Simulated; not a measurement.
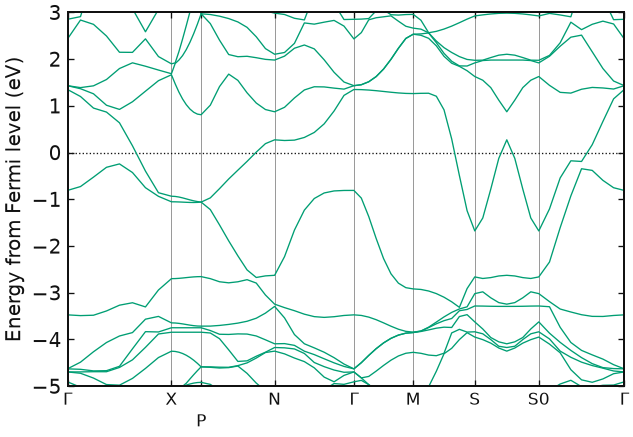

Band structure. Energies are counted from the Fermi level. The path runs straight from each named point to the next.

> What lattice type does the k path imply?

A body-centred tetragonal lattice: the path Γ–X–P–N–Γ–M–S–S0–Γ runs through the special points of its Brillouin zone.

System: ScAu2, space group I4/mmm, 3 atoms in the cell.

DFT, r2SCAN, all-electron LAPW, scalar-relativistic, no spin polarisation, 13×13×13 k mesh, Fermi-Dirac smearing of 0.03 eV.

> Does this material conduct, going by its bands?

A metal: 1 band crosses the Fermi level along this path.

Spin-orbit coupling is left out, which matters for Au.

Timing: the run behind this (3 atoms in its input) took 3.9 min of wall time on one thread (processor not recorded). The program was a development build.
